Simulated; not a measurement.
# Potassium, bcc: revPBE0 after revPBE

How do the levels change when part of the exchange is made exact, and what does it cost? Spin polarisation is left out. The geometry was relaxed under revPBE beforehand and is kept. Exact exchange is dear, so the k-mesh is coarse, and revPBE is run on the same mesh for comparison.

Program: an electronic-structure code. Level of theory: DFT, plane waves (420 eV) with PBE-made PAW files, scalar-relativistic; functionals as named at each step. These are calculated values, not measurements.

## (1) The starting structure

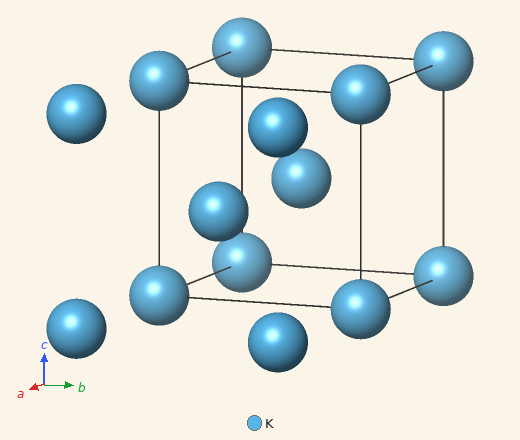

The structure, seen slightly off an axis (potassium blue). 2×1×1 conventional cells are drawn; the run uses a primitive one. Any atoms on the faces are drawn again on the opposite ones.

Coordinates:

```cif
data_structure
_symmetry_space_group_name_H-M 'P 1'
_symmetry_Int_Tables_number 1
_cell_length_a 4.6951
_cell_length_b 4.6951
_cell_length_c 4.6951
_cell_angle_alpha 109.471
_cell_angle_beta 109.471
_cell_angle_gamma 109.471
_cell_volume 79.67
loop_
_atom_site_label
_atom_site_type_symbol
_atom_site_fract_x
_atom_site_fract_y
_atom_site_fract_z
_atom_site_occupancy
K1 K 0.00000 0.00000 0.00000 1
```

## (2) revPBE on the coarse mesh

The run with revPBE.

File input.yaml:

```yaml
crystal:
  lattice:
    - [-2.7107253144, 2.7107253144, 2.7107253144]
    - [2.7107253144, -2.7107253144, 2.7107253144]
    - [2.7107253144, 2.7107253144, -2.7107253144]
  atoms:
    - { symbol: K, position: [0.0, 0.0, 0.0] }
hamiltonian:
  xc: revpbe
  pseudopotentials:
    kind: paw
    paw:
      K: "pseudopotentials/K.paw"
basis:
  ecutwfc: 420
  fft_grid_basis: typed
kpoints:
  mp_grid: { grid: [4, 4, 4], shift: [0, 0, 0] }
magnetization:
  spin_polarized: false
scf:
  occupations: { method: fermi_dirac, width: 0.1 }
```

The log of the run, shortened:

```text
Warning: RAYON_NUM_THREADS=4 ignored (pool sized by the plan → 4); use --threads N
[...]
Pseudopotentials: kind: paw
Pseudopotential: K, paw, valence charge 9, recommended cutoff 420 eV (normal), <dir>
Functional definition: revPBE
[...]
Crystal: 1 atoms, lattice volume = 79.674 Å³
Basis set: ecut = 420 eV, 1553 PW (Γ)
Bands: 9, of which v1, the nominal top of the filled ones, is band 5 counted from 1 (4 counted from 0)
Symmetry: 48 space group operations
Space group: Im-3m (ITA 229), of the structure as read, at distance tolerance 4.3e-5 Å
k-points: 8 of 64
[...]
SCF iter   1: F=—  HF=-1540.857083 eV  |F-HF|=—  |Δ(HF+E_count)|=         —  Δρ=1.27e-3  dr2=6.59e-4  ethr=1.77e-3  ⟨swp⟩=5.2  Hψ=512  notcnv=0
[...]
SCF iter   6: F=-1540.857588 eV  HF=-1540.857588 eV  |F-HF|=4.90e-8  |Δ(HF+E_count)|=   2.68e-7  Δρ=9.13e-6  dr2=5.79e-8  ethr=1.11e-9  ⟨swp⟩=1.0  Hψ=213  notcnv=0
[...]
SCF converged after 6 iterations
Free energy (F): -1540.857588 eV
[...]
E sigma→0 (E₀):  -1540.831049 eV
Entropy (-TS):   -0.053078 eV (-53.078 meV/atom)
Fermi energy:    1.535906 eV
[...]
```

Run time: 0.2 s. Hardware: 4 threads of an x86-64 CPU, shared host; peak memory 0.33 GiB.

## (3) revPBE0 on the coarse mesh

The run with revPBE0.

input.yaml: that of step 2 with these lines changed.

```diff
@@ -8,3 +8,3 @@
 hamiltonian:
-  xc: revpbe
+  xc: revpbe0
   pseudopotentials:
```

The log of the run, shortened:

```text
Warning: RAYON_NUM_THREADS=4 ignored (pool sized by the plan → 4); use --threads N
[...]
[... 2 set-up lines as earlier in the session ...]
Functional definition: revPBE0
[...]
Crystal: 1 atoms, lattice volume = 79.674 Å³
Basis set: ecut = 420 eV, 1553 PW (Γ)
Bands: 9, of which v1, the nominal top of the filled ones, is band 5 counted from 1 (4 counted from 0)
[... 2 set-up lines as earlier in the session ...]
k-points: 8 of 64
[...]
SCF iter   1: F=—  HF=-1540.856550 eV  |F-HF|=—  |Δ(HF+E_count)|=         —  Δρ=1.31e-3  dr2=6.42e-4  ethr=1.77e-3  ⟨swp⟩=12.2  Hψ=485  notcnv=0
[...]
Frozen-core exchange: fock
[...]
hybrid outer 1: dexx = +5.890e-4 eV, tail = 2.35e-6 eV
Frozen-core exchange: fock
[...]
SCF iter   3: F=-1541.129680 eV  HF=-1541.129680 eV  |F-HF|=6.99e-9  |Δ(HF+E_count)|=   8.45e-6  Δρ=3.70e-6  dr2=9.21e-9  ethr=3.97e-11  ⟨swp⟩=4.2  Hψ=202  notcnv=0  defer=1
[...]
hybrid outer 2: dexx = +5.000e-8 eV, tail = 2.25e-8 eV, Δε = 1.63e-3 eV (about 1.61e-4 eV left of the loop's levels)
hybrid SCF converged: 2 outer / 9 inner (+5 warm-up), last move |dexx| = 5.00e-8 eV, tail = 2.25e-8 eV
Stability not checked: this state was not tested for a lower state beside it, because the functional holds exact exchange (a hybrid, or Hartree-Fock), whose exchange loop this test does not read (fock_operator; see scf.lower_state_search)
Free energy (F): -1541.129680 eV
Frozen-core exchange: fock
[...]
E sigma→0 (E₀):  -1541.103791 eV
Entropy (-TS):   -0.051778 eV (-51.778 meV/atom)
Fermi energy:    1.524215 eV
[...]
--- Band table (eV; the first three rows and the last of 8) ---
  k-point 0: bands = ["-34.1365", "-16.1903", "-16.1903", "-16.1903", "-1.2966", "6.8011", "6.8011"]
[...]
  guard bands above this table: 2 of the run's 9 bands. The solve was not asked for them (output.publish_guard_bands: true or output.eigenvalues: true publishes all)
```

Wall time 2 s (4 threads of an x86-64 CPU, shared host); peak memory 0.72 GiB.

## (4) The functionals compared

```
functional               gap on the mesh  Fermi energy (eV)  SCF cycles  exchange loops  CPU time
    revPBE  none (levels filled in part)              1.536           6               -    0.34 s
   revPBE0  none (levels filled in part)              1.524          14               2     5.5 s
```

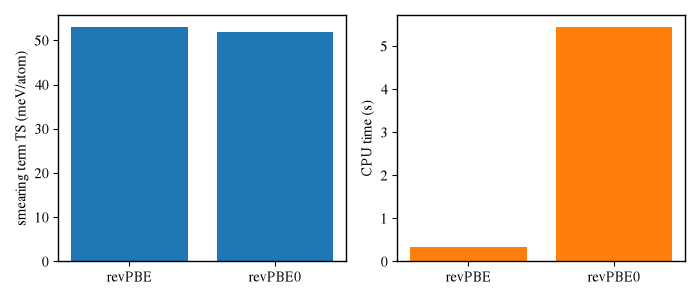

Smearing term and CPU time by functional.

## (5) Outcome

```
                             quantity                         value
                          revPBE: gap  none (levels filled in part)
                         revPBE0: gap  none (levels filled in part)
  revPBE0: SCF cycles, exchange loops                         14, 2
revPBE0: CPU time over that of revPBE                            16
```

**Reading.** Both revPBE and revPBE0 leave levels filled in part. The hybrid took 16 times as much CPU time as revPBE on the same settings. revPBE0 needed 2 outer loops of the exchange operator. The cell taken over is 12 % larger than the measured one (71.32 Å³/atom, COD), which weighs on all values here. Absolute energies differ from functional to functional, by eV per atom at times, and say nothing by themselves.
